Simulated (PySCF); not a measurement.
**Changing the system itself: GaSe**

How does GaSe answer to another spin, charge, distance or environment?

Program: PySCF 2.14.0. Level of theory: method and basis as typed in the scripts. These are calculated values, not measurements.

4 further runs of the same task are left out: 4 that didn't finish.

### Step 1. The system as given

GaSe: 2 atoms, charge 0, spin multiplicity 2.

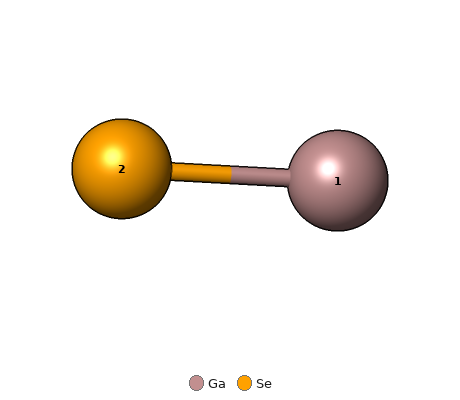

The starting geometry (gallium pink, selenium orange); atoms are numbered from 1 in the order of the file.

### Step 2. Base script

input.py

```python
from pyscf import gto, dft

mol = gto.M(
    atom='Ga 0 0 0; Se 0 0 2.32',
    basis='lanl2dz',
    ecp={'Ga': 'lanl2dz', 'Se': 'lanl2dz'},
    charge=0,
    spin=1,
    verbose=4,
)
mf = dft.UKS(mol, xc='b3lyp')
mf.kernel()
mf.dip_moment()
print('orbital energies (hartree):', [e[max(0, n-3):n+3].round(4) for e, n in zip(mf.mo_energy, mol.nelec)])
```

Run with:

```console
$ OMP_NUM_THREADS=1 python input.py
```

The log of this run is left out.

Base result: E(SCF) = -11.287496 Eh, 10 cycles, ⟨S²⟩ = 0.756, μ = 3.62 D.

The bond length is a typed value, not an optimised one.

### Step 3. PCM, ε = 32.6

Run 1 changes solvent: none (gas phase) → PCM, ε = 32.6.

input.py, as its differences from that of step 2:

```diff
@@ -1,2 +1,2 @@
-from pyscf import gto, dft
+from pyscf import gto, dft, solvent
 
@@ -11,2 +11,4 @@
 mf = dft.UKS(mol, xc='b3lyp')
+mf = solvent.PCM(mf)
+mf.with_solvent.eps = 32.6
 mf.kernel()
```

Run with:

```console
$ OMP_NUM_THREADS=1 python input.py
```

The log of the run:

```text
PySCF version 2.14.0

[INPUT] verbose = 4
[INPUT] num. atoms = 2
[INPUT] num. electrons = 9
[INPUT] charge = 0
[INPUT] spin (= nelec alpha-beta = 2S) = 1
[INPUT] symmetry False subgroup None
[INPUT] Mole.unit = angstrom
[INPUT] Symbol           X                Y                Z      unit          X                Y                Z       unit  Magmom
[INPUT]  1 Ga     0.000000000000   0.000000000000   0.000000000000 AA    0.000000000000   0.000000000000   0.000000000000 Bohr   0.0
[INPUT]  2 Se     0.000000000000   0.000000000000   2.320000000000 AA    0.000000000000   0.000000000000   4.384164608991 Bohr   0.0

nuclear repulsion = 4.10568525713793
number of shells = 8
number of NR pGTOs = 24
number of NR cGTOs = 16
basis = lanl2dz
ecp = {'Ga': 'lanl2dz', 'Se': 'lanl2dz'}

******** <class 'pyscf.solvent._attach_solvent.PCMUKS'> ********
method = PCMUKS
initial guess = minao
damping factor = 0
level_shift factor = 0
DIIS = <class 'pyscf.scf.diis.CDIIS'>
diis_start_cycle = 1
diis_space = 8
diis_damp = 0
SCF conv_tol = 1e-09
SCF conv_tol_grad = None
SCF max_cycles = 50
direct_scf = True
direct_scf_tol = 1e-13
number electrons alpha = 5  beta = 4
XC library pyscf.dft.libxc version 7.0.0
    S. Lehtola, C. Steigemann, M. J.T. Oliveira, and M. A.L. Marques.,  SoftwareX 7, 1–5 (2018)
XC functionals = b3lyp
    P. J. Stephens, F. J. Devlin, C. F. Chabalowski, and M. J. Frisch.,  J. Phys. Chem. 98, 11623 (1994)
radial grids:
    Treutler-Ahlrichs [JCP 102, 346 (1995); DOI:10.1063/1.469408] (M4) radial grids

becke partition: Becke, JCP 88, 2547 (1988); DOI:10.1063/1.454033
pruning grids: <function nwchem_prune>
grids dens level: 3
symmetrized grids: False
atomic radii adjust function: <function treutler_atomic_radii_adjust>
small_rho_cutoff = 0
******** <class 'pyscf.solvent.pcm.PCM'> (In testing) ********

WARN: PCM is an experimental feature. It is still in testing.
Features and APIs may be changed in the future.

lebedev_order = 29 (302 grids per sphere)
eps = 32.6
frozen = False
Set gradient conv threshold to 3.16228e-05
tot grids = 41328
PCM E_diel = -1.66503699798461e-07
Solvent Energy = -1.66503699798461e-07
init E= 13.1928039412903
[... the frontier-level lines of each cycle are left out ...]

PCM E_diel = -0.0169529142093288
Solvent Energy = -0.0169529142093288
cycle= 1 E= -10.9586871651871  delta_E= -24.2  |g|= 0.535  |ddm|= 2.98
PCM E_diel = -0.12067054171074
Solvent Energy = -0.12067054171074
cycle= 2 E= -10.9665557494461  delta_E= -0.00787  |g|= 0.541  |ddm|= 1.57
PCM E_diel = -0.0189612269361482
Solvent Energy = -0.0189612269361482
cycle= 3 E= -11.2993603085463  delta_E= -0.333  |g|= 0.0225  |ddm|= 0.861
PCM E_diel = -0.0214350824873977
Solvent Energy = -0.0214350824873977
cycle= 4 E= -11.3002247626393  delta_E= -0.000864  |g|= 0.0108  |ddm|= 0.0736
PCM E_diel = -0.0198626057884495
Solvent Energy = -0.0198626057884495
cycle= 5 E= -11.3003826155663  delta_E= -0.000158  |g|= 0.00128  |ddm|= 0.0232
PCM E_diel = -0.0198376256346562
Solvent Energy = -0.0198376256346562
cycle= 6 E= -11.3003900973419  delta_E= -7.48e-06  |g|= 0.00038  |ddm|= 0.00635
PCM E_diel = -0.0197992323402176
Solvent Energy = -0.0197992323402176
cycle= 7 E= -11.3003910957666  delta_E= -9.98e-07  |g|= 0.000154  |ddm|= 0.00252
PCM E_diel = -0.0198073606134576
Solvent Energy = -0.0198073606134576
cycle= 8 E= -11.3003911739108  delta_E= -7.81e-08  |g|= 9.32e-06  |ddm|= 0.00077
PCM E_diel = -0.0198064948257279
Solvent Energy = -0.0198064948257279
cycle= 9 E= -11.3003911740976  delta_E= -1.87e-10  |g|= 2.07e-06  |ddm|= 3.29e-05
PCM E_diel = -0.019805891601595
Solvent Energy = -0.019805891601595
Extra cycle  E= -11.3003911740967  delta_E= 9.31e-13  |g|= 2.5e-06  |ddm|= 7.05e-06
converged SCF energy = -11.3003911740967  <S^2> = 0.75623747  2S+1 = 2.0062278
Dipole moment(X, Y, Z, Debye): -0.00000, -0.00000, -6.30787
orbital energies (hartree): [array([-0.2549, -0.2434, -0.2434, -0.0616, -0.0616,  0.0295]), array([-0.3528, -0.2372, -0.2372, -0.1601, -0.0483, -0.0483])]
```

It took 1.2 s on 1 thread of Intel Xeon 6975P-C, shared host.

Outcome: E(SCF) = -11.300391 Eh (-0.3509 eV from the base), 9 cycles, ⟨S²⟩ = 0.756, μ = 6.31 D.

### Step 4. Bond 2.25 Å

Run 2 changes bond length: 2.32 Å → 2.25 Å.

input.py, as its differences from that of step 2:

```diff
@@ -3,3 +3,3 @@
 mol = gto.M(
-    atom='Ga 0 0 0; Se 0 0 2.32',
+    atom='Ga 0 0 0; Se 0 0 2.25',
     basis='lanl2dz',
```

Run with:

```console
$ OMP_NUM_THREADS=1 python input.py
```

The log of the run:

```text
[... 11 set-up lines left out, the same as in an earlier log ...]
[INPUT]  2 Se     0.000000000000   0.000000000000   2.250000000000 AA    0.000000000000   0.000000000000   4.251883780271 Bohr   0.0
[... 1 set-up line left out, the same as in an earlier log ...]
nuclear repulsion = 4.23341768736
[... 6 set-up lines left out, the same as in an earlier log ...]
******** <class 'pyscf.dft.uks.UKS'> ********
method = UKS
[... 28 set-up lines left out, the same as in an earlier log ...]
init E= 13.1851179822006
[... the frontier-level lines of each cycle are left out ...]

cycle= 1 E= -10.9337532098582  delta_E= -24.1  |g|= 0.578  |ddm|= 2.98
cycle= 2 E= -10.7849637159114  delta_E= 0.149  |g|= 0.611  |ddm|= 1.69
cycle= 3 E= -11.2587693744965  delta_E= -0.474  |g|= 0.161  |ddm|= 1.19
cycle= 4 E= -11.2846203379647  delta_E= -0.0259  |g|= 0.0451  |ddm|= 0.278
cycle= 5 E= -11.2874159277213  delta_E= -0.0028  |g|= 0.00419  |ddm|= 0.0961
cycle= 6 E= -11.2874622626524  delta_E= -4.63e-05  |g|= 0.00179  |ddm|= 0.014
cycle= 7 E= -11.2874733699057  delta_E= -1.11e-05  |g|= 0.000477  |ddm|= 0.00719
cycle= 8 E= -11.287474817537  delta_E= -1.45e-06  |g|= 0.000233  |ddm|= 0.00365
cycle= 9 E= -11.2874748901501  delta_E= -7.26e-08  |g|= 1.48e-05  |ddm|= 0.000463
cycle= 10 E= -11.2874748904481  delta_E= -2.98e-10  |g|= 5.18e-06  |ddm|= 3.07e-05
Extra cycle  E= -11.2874748903307  delta_E= 1.17e-10  |g|= 1.14e-05  |ddm|= 2.3e-05
converged SCF energy = -11.2874748903307  <S^2> = 0.75556137  2S+1 = 2.0055537
Dipole moment(X, Y, Z, Debye):  0.00000,  0.00000, -3.47532
orbital energies (hartree): [array([-0.2676, -0.2495, -0.2495, -0.076 , -0.076 ,  0.0233]), array([-0.3628, -0.2431, -0.2431, -0.1732, -0.0642, -0.0642])]
```

Wall time 1 s (1 thread of Intel Xeon 6975P-C, shared host).

Outcome: E(SCF) = -11.287475 Eh (+0.0006 eV from the base), 10 cycles, ⟨S²⟩ = 0.756, μ = 3.48 D.

### Step 5. Bond 3.48 Å

Run 3 changes bond length: 2.32 Å → 3.48 Å.

input.py, as its differences from that of step 2:

```diff
@@ -3,3 +3,3 @@
 mol = gto.M(
-    atom='Ga 0 0 0; Se 0 0 2.32',
+    atom='Ga 0 0 0; Se 0 0 3.48',
     basis='lanl2dz',
```

Run with:

```console
$ OMP_NUM_THREADS=1 python input.py
```

The log of the run:

```text
[... 11 set-up lines left out, the same as in an earlier log ...]
[INPUT]  2 Se     0.000000000000   0.000000000000   3.480000000000 AA    0.000000000000   0.000000000000   6.576246913486 Bohr   0.0
[... 1 set-up line left out, the same as in an earlier log ...]
nuclear repulsion = 2.73712350475862
[... 36 set-up lines left out, the same as in an earlier log ...]
init E= 13.2237547115208
[... the frontier-level lines of each cycle are left out ...]

cycle= 1 E= -11.0331504806872  delta_E= -24.3  |g|= 0.428  |ddm|= 3.09
cycle= 2 E= -10.4834233439573  delta_E= 0.55  |g|= 0.57  |ddm|= 1.55
cycle= 3 E= -9.98533150392699  delta_E= 0.498  |g|= 1.02  |ddm|= 1.74
cycle= 4 E= -9.28975813649933  delta_E= 0.696  |g|= 1.11  |ddm|= 0.317
cycle= 5 E= -10.9268158956414  delta_E= -1.64  |g|= 0.532  |ddm|= 0.849
cycle= 6 E= -11.2263951328511  delta_E= -0.3  |g|= 0.112  |ddm|=  0.5
cycle= 7 E= -11.2450611200274  delta_E= -0.0187  |g|= 0.025  |ddm|= 0.158
cycle= 8 E= -11.2462606842549  delta_E= -0.0012  |g|= 0.00156  |ddm|= 0.0559
cycle= 9 E= -11.2462885334334  delta_E= -2.78e-05  |g|= 0.000783  |ddm|= 0.0132
cycle= 10 E= -11.2462980009279  delta_E= -9.47e-06  |g|= 0.000295  |ddm|= 0.0101
cycle= 11 E= -11.246299216872  delta_E= -1.22e-06  |g|= 7.14e-05  |ddm|= 0.00438
cycle= 12 E= -11.2462992830865  delta_E= -6.62e-08  |g|= 3.69e-05  |ddm|= 0.000728
cycle= 13 E= -11.2462993008562  delta_E= -1.78e-08  |g|= 2.96e-05  |ddm|= 0.000544
cycle= 14 E= -11.2462993027918  delta_E= -1.94e-09  |g|= 6.49e-06  |ddm|= 0.000105
cycle= 15 E= -11.2462993028808  delta_E= -8.9e-11  |g|= 4.98e-07  |ddm|= 1.99e-05
Extra cycle  E= -11.2462993028796  delta_E= 1.13e-12  |g|= 1.16e-06  |ddm|= 3.81e-06
converged SCF energy = -11.2462993028796  <S^2> = 0.78434645  2S+1 = 2.0340565
Dipole moment(X, Y, Z, Debye): -0.00000, -0.00000, -6.19657
orbital energies (hartree): [array([-0.2388, -0.2169, -0.1998, -0.1092, -0.1064, -0.0763]), array([-0.385 , -0.1997, -0.1812, -0.124 , -0.1093, -0.0988])]
```

It took 1.3 s on 1 thread of Intel Xeon 6975P-C, shared host.

Outcome: E(SCF) = -11.246299 Eh (+1.1210 eV from the base), 15 cycles, ⟨S²⟩ = 0.784, μ = 6.20 D.

### Step 6. PCM, ε = 2.27

Run 4 changes solvent: none (gas phase) → PCM, ε = 2.27.

input.py, as its differences from that of step 2:

```diff
@@ -1,2 +1,2 @@
-from pyscf import gto, dft
+from pyscf import gto, dft, solvent
 
@@ -11,2 +11,4 @@
 mf = dft.UKS(mol, xc='b3lyp')
+mf = solvent.PCM(mf)
+mf.with_solvent.eps = 2.27
 mf.kernel()
```

Run with:

```console
$ OMP_NUM_THREADS=1 python input.py
```

The log of the run:

```text
[... 54 set-up lines left out, the same as in an earlier log ...]
eps = 2.27
[... 3 set-up lines left out, the same as in an earlier log ...]
PCM E_diel = -9.61019653579418e-08
Solvent Energy = -9.61019653579418e-08
init E= 13.1928040116921
[... the frontier-level lines of each cycle are left out ...]

PCM E_diel = -0.00982848517260797
Solvent Energy = -0.00982848517260797
cycle= 1 E= -10.9511627122591  delta_E= -24.1  |g|= 0.549  |ddm|= 2.98
PCM E_diel = -0.0757362241003094
Solvent Energy = -0.0757362241003094
cycle= 2 E= -10.88661782812  delta_E= 0.0645  |g|= 0.571  |ddm|= 1.61
PCM E_diel = -0.00465854036867052
Solvent Energy = -0.00465854036867052
cycle= 3 E= -11.28996345264  delta_E= -0.403  |g|= 0.0491  |ddm|= 0.986
PCM E_diel = -0.00945953025133769
Solvent Energy = -0.00945953025133769
cycle= 4 E= -11.292876116782  delta_E= -0.00291  |g|= 0.0218  |ddm|= 0.12
PCM E_diel = -0.00756000353843011
Solvent Energy = -0.00756000353843011
cycle= 5 E= -11.2935534301739  delta_E= -0.000677  |g|= 0.00202  |ddm|= 0.0454
PCM E_diel = -0.00762059300347515
Solvent Energy = -0.00762059300347515
cycle= 6 E= -11.2935746815473  delta_E= -2.13e-05  |g|= 0.000729  |ddm|= 0.0105
PCM E_diel = -0.00756489099874047
Solvent Energy = -0.00756489099874047
cycle= 7 E= -11.2935784053659  delta_E= -3.72e-06  |g|= 0.000314  |ddm|= 0.00474
PCM E_diel = -0.00757405140598003
Solvent Energy = -0.00757405140598003
cycle= 8 E= -11.2935788229526  delta_E= -4.18e-07  |g|= 3.48e-05  |ddm|= 0.00183
PCM E_diel = -0.00757636342991191
Solvent Energy = -0.00757636342991191
cycle= 9 E= -11.2935788254735  delta_E= -2.52e-09  |g|= 5.08e-06  |ddm|= 0.000117
PCM E_diel = -0.00757616675807978
Solvent Energy = -0.00757616675807978
cycle= 10 E= -11.293578825515  delta_E= -4.15e-11  |g|= 1.17e-06  |ddm|= 1.3e-05
PCM E_diel = -0.00757597706279882
Solvent Energy = -0.00757597706279882
Extra cycle  E= -11.2935788255139  delta_E= 1.08e-12  |g|= 1.72e-06  |ddm|= 4.75e-06
converged SCF energy = -11.2935788255139  <S^2> = 0.75623121  2S+1 = 2.0062215
Dipole moment(X, Y, Z, Debye):  0.00000, -0.00000, -4.86786
orbital energies (hartree): [array([-0.2615, -0.2437, -0.2437, -0.0704, -0.0704,  0.0225]), array([-0.3575, -0.237 , -0.237 , -0.1675, -0.0586, -0.0586])]
```

Wall time 1.2 s (1 thread of Intel Xeon 6975P-C, shared host).

Result: E(SCF) = -11.293579 Eh (-0.1655 eV from the base), 10 cycles, ⟨S²⟩ = 0.756, μ = 4.87 D.

### Step 7. Charge +1 (singlet)

Run 5 changes charge: 0 → 1; spin (2S): 1 → 0.

input.py, as its differences from that of step 2:

```diff
@@ -6,4 +6,4 @@
     ecp={'Ga': 'lanl2dz', 'Se': 'lanl2dz'},
-    charge=0,
-    spin=1,
+    charge=1,
+    spin=0,
     verbose=4,
```

Run with:

```console
$ OMP_NUM_THREADS=1 python input.py
```

The log of the run:

```text
[... 4 set-up lines left out, the same as in an earlier log ...]
[INPUT] num. electrons = 8
[INPUT] charge = 1
[INPUT] spin (= nelec alpha-beta = 2S) = 0
[... 27 set-up lines left out, the same as in an earlier log ...]
number electrons alpha = 4  beta = 4
[... 15 set-up lines left out, the same as in an earlier log ...]
init E= 13.192804107794
[... the frontier-level lines of each cycle are left out ...]
cycle= 1 E= -10.4626956111463  delta_E= -23.7  |g|= 0.649  |ddm|= 2.89
cycle= 2 E= -10.1471427563311  delta_E= 0.316  |g|= 0.713  |ddm|= 1.69
cycle= 3 E= -10.8178691886048  delta_E= -0.671  |g|= 0.323  |ddm|= 1.41
cycle= 4 E= -10.9238134698855  delta_E= -0.106  |g|= 0.0278  |ddm|= 0.417
cycle= 5 E= -10.9244632852119  delta_E= -0.00065  |g|= 0.0259  |ddm|= 0.0987
cycle= 6 E= -10.9252975478743  delta_E= -0.000834  |g|= 0.00124  |ddm|= 0.0322
cycle= 7 E= -10.9252997445562  delta_E= -2.2e-06  |g|= 0.000619  |ddm|= 0.00297
cycle= 8 E= -10.9253001602424  delta_E= -4.16e-07  |g|= 0.000173  |ddm|= 0.000692
cycle= 9 E= -10.9253001949548  delta_E= -3.47e-08  |g|= 2.24e-06  |ddm|= 0.000225
cycle= 10 E= -10.9253001949622  delta_E= -7.33e-12  |g|= 2.59e-07  |ddm|= 3.73e-06
Extra cycle  E= -10.9253001949616  delta_E= 5.31e-13  |g|= 7.17e-07  |ddm|= 1.3e-06
converged SCF energy = -10.9253001949616  <S^2> = 0  2S+1 = 1

WARN: System has nonzero charge 1; the dipole moment is origin-dependent.
Location of origin: [0. 0. 0.]

Dipole moment(X, Y, Z, Debye):  0.00000,  0.00000,  0.30861
orbital energies (hartree): [array([-0.6304, -0.48  , -0.48  , -0.4524, -0.3051, -0.3051]), array([-0.6304, -0.48  , -0.48  , -0.4524, -0.3051, -0.3051])]
```

Run time: 0.99 s. Hardware: 1 thread of Intel Xeon 6975P-C, shared host.

This run: E(SCF) = -10.925300 Eh (+9.8559 eV from the base), 10 cycles.

The dipole of an ion depends on the origin.

### Step 8. Electric field 0.001 a.u.

Run 6 changes electric field: none → 0.001 a.u.

input.py, as its differences from that of step 2:

```diff
@@ -11,2 +11,7 @@
 mf = dft.UKS(mol, xc='b3lyp')
+field = 0.001  # electric field along z, atomic units
+h = mf.get_hcore() + field*mol.intor('int1e_r')[2]
+mf.get_hcore = lambda *args: h
+e_nuc = mol.energy_nuc() - field*mol.atom_charges() @ mol.atom_coords()[:, 2]
+mf.energy_nuc = lambda *args: e_nuc
 mf.kernel()
```

Run with:

```console
$ OMP_NUM_THREADS=1 python input.py
```

The log of the run:

```text
[... 50 set-up lines left out, the same as in an earlier log ...]
init E= 13.192804107794
[... the frontier-level lines of each cycle are left out ...]

cycle= 1 E= -10.9057106597933  delta_E= -24.1  |g|= 0.594  |ddm|= 2.98
cycle= 2 E= -10.7150068395772  delta_E= 0.191  |g|= 0.635  |ddm|= 1.73
cycle= 3 E= -11.2554870794659  delta_E= -0.54  |g|= 0.165  |ddm|= 1.24
cycle= 4 E= -11.2825744240144  delta_E= -0.0271  |g|= 0.0492  |ddm|= 0.284
cycle= 5 E= -11.286009478176  delta_E= -0.00344  |g|= 0.00561  |ddm|= 0.105
cycle= 6 E= -11.2860934029161  delta_E= -8.39e-05  |g|= 0.0023  |ddm|= 0.0189
cycle= 7 E= -11.2861127278027  delta_E= -1.93e-05  |g|= 0.000616  |ddm|= 0.00945
cycle= 8 E= -11.2861153266509  delta_E= -2.6e-06  |g|= 0.000339  |ddm|= 0.005
cycle= 9 E= -11.2861154853073  delta_E= -1.59e-07  |g|= 1.85e-05  |ddm|= 0.000666
cycle= 10 E= -11.2861154859666  delta_E= -6.59e-10  |g|= 9.65e-06  |ddm|= 5.86e-05
Extra cycle  E= -11.2861154855138  delta_E= 4.53e-10  |g|= 2.2e-05  |ddm|= 4.41e-05
converged SCF energy = -11.2861154855138  <S^2> = 0.75614327  2S+1 = 2.0061339
Dipole moment(X, Y, Z, Debye):  0.00000, -0.00000, -3.39999
orbital energies (hartree): [array([-0.2673, -0.2435, -0.2435, -0.0781, -0.0781,  0.016 ]), array([-0.3619, -0.2363, -0.2363, -0.1739, -0.0677, -0.0677])]
```

It took 1 s on 1 thread of Intel Xeon 6975P-C, shared host.

Result: E(SCF) = -11.286115 Eh (+0.0376 eV from the base), 10 cycles, ⟨S²⟩ = 0.756, μ = 3.40 D.

### Step 9. Side by side

```tsv
run	E(SCF) (hartree)	from base (eV)	cycles	gap, α spin (eV)	SCF dipole (D)
base	-11.287496	0	10	4.52	3.62
PCM, ε = 32.6	-11.300391	-0.3509	9	4.95	6.31
bond 2.25 Å	-11.287475	+0.0006	10	4.72	3.48
bond 3.48 Å	-11.246299	+1.1210	15	2.47	6.20
PCM, ε = 2.27	-11.293579	-0.1655	10	4.72	4.87
charge +1 (singlet)	-10.925300	+9.8559	10	0.75	n/a
electric field 0.001 a.u.	-11.286115	+0.0376	10	4.50	3.40
```

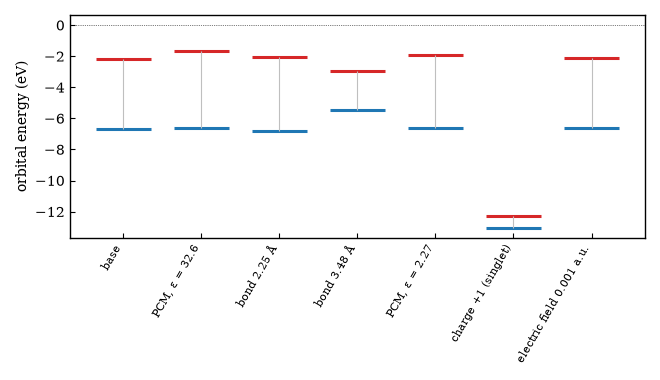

Frontier levels by run: filled blue, empty red. Open-shell runs show the α spin alone.

In words: Of the runs whose energies can be compared, “bond 3.48 Å” moves the SCF energy most (+1.121 eV). A continuum solvent with ε = 32.6 lowers the energy by 0.351 eV. A continuum solvent with ε = 2.27 lowers the energy by 0.166 eV. At the SCF level, going to the singlet with one electron fewer costs 9.86 eV at fixed geometry. With bond 3.48 Å the frontier gap moves by over 1.5 eV, which can mean another electronic state rather than the bond length alone.
